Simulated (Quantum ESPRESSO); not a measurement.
# Sr: phonon dispersion

Strontium (Sr, space group Fm3̄m, No. 225), a = 5.786 Å. Frequencies computed with LDA in Quantum ESPRESSO by density-functional perturbation theory on 4 × 4 × 4 wavevectors (a plane-wave cutoff of 1020 eV and 12 × 12 × 12 k-points), at the computed lattice constants. The density of states is smoothed a little.

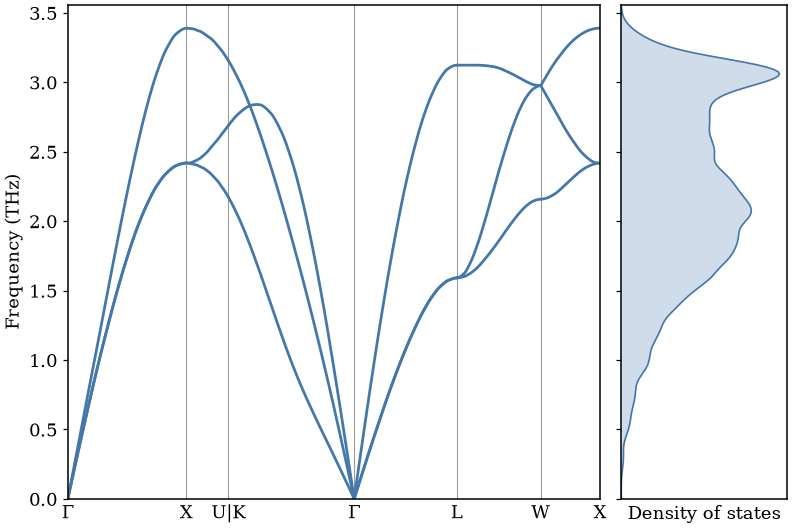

The highest frequency on these lines is 3.39 THz, at X. The slopes of the acoustic branches next to Γ give speeds of sound towards X of 2.2 km/s for the two transverse waves and 2.6 km/s for the longitudinal one. Along Γ–X, for example, the two lowest branches coincide: they are the transverse acoustic pair, which reaches 2.42 THz at X. At 300 K the thermal energy kT corresponds to 6.25 THz; the harmonic heat capacity then reaches 99 % of the classical 3R per mole of atoms.

```
point  frequencies (THz)
    Γ          0.00 (3×)
    X    2.42 (2×), 3.39
 U, K   2.17, 2.69, 3.16
    L    1.59 (2×), 3.12
    W    2.16, 2.98 (2×)
```

Measured cost of this study's runs, whether or not they are used above (LDA, Sr, 1 atom, k-mesh 12×12×12, cutoff 75 Ry), on shared hosts:

| program | run | q-mesh | hardware | wall time |
| --- | --- | --- | --- | --- |
| Quantum ESPRESSO's pw.x | SCF | – | 4 MPI ranks of Intel Xeon Platinum 8488C (Sapphire Rapids) | 8.2 s |
| Quantum ESPRESSO's ph.x | phonons by linear response | 4×4×4 | 4 MPI ranks of Intel Xeon Platinum 8488C (Sapphire Rapids) | 37 min |
| Quantum ESPRESSO's matdyn.x | phonon dispersion | 4×4×4 | 1 thread of Intel Xeon Platinum 8488C (Sapphire Rapids) | 0.77 s |

Each time is that of one step. Some steps read the files of earlier runs, which need not all be listed here.

[This study's Quantum ESPRESSO runs used version 7.5.]
